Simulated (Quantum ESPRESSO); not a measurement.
# Zone-centre vibrations of BaZrO₃

BaZrO₃ (space group Pm3̄m, No. 221), with a = 4.150 Å. Zone-centre modes computed with LDA in Quantum ESPRESSO (a plane-wave cutoff of 1143 eV and 8 × 8 × 8 k-points), at the computed lattice constants. Each line is drawn with a width of 10 cm⁻¹, chosen for the plot; the lines are those of transverse modes, and the longitudinal ones of polar modes lie higher.

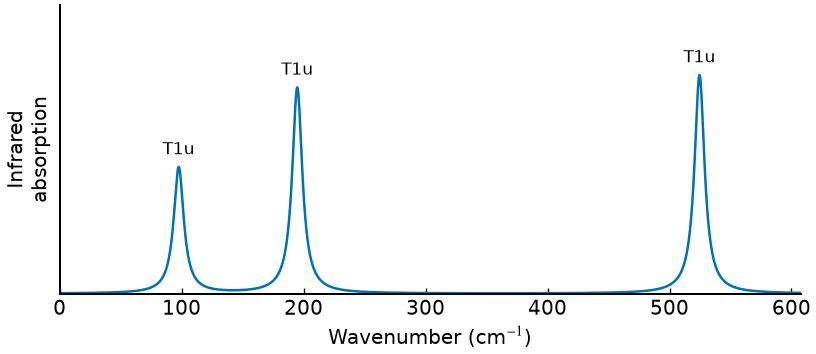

The primitive cell has five atoms, so there are 12 optical modes at the zone centre; they fall on four frequencies. In the infrared spectrum the T1u mode at 524.6 cm⁻¹ is the strongest.

| frequency (cm⁻¹) | modes | symmetry | infrared (strongest = 100) |
| --- | --- | --- | --- |
| 97.6 | 3 | T1u | 58 |
| 173.1 | 3 | T2u | 0 |
| 194.8 | 3 | T1u | 94 |
| 524.6 | 3 | T1u | 100 |

Measured cost of this study's runs, whether or not they are used above (LDA, BaZrO3, 5 atoms, k-mesh 8×8×8, cutoff 84 Ry), on shared hosts:

| program | run | hardware | wall time |
| --- | --- | --- | --- |
| Quantum ESPRESSO's pw.x | SCF | 4 MPI ranks of Intel Xeon Platinum 8259CL at 2.50GHz (Skylake/Cascade Lake) | 37 s |
| Quantum ESPRESSO's ph.x | phonons by linear response | 4 MPI ranks of Intel Xeon Platinum 8259CL at 2.50GHz (Skylake/Cascade Lake) | 21 min |
| Quantum ESPRESSO's dynmat.x | zone-centre modes, IR and Raman | 1 thread of Intel Xeon Platinum 8259CL at 2.50GHz (Skylake/Cascade Lake) | 0.6 s |

Each time is that of one step. Some steps read the files of earlier runs, which need not all be listed here.

[This study's Quantum ESPRESSO runs used version 7.5.]
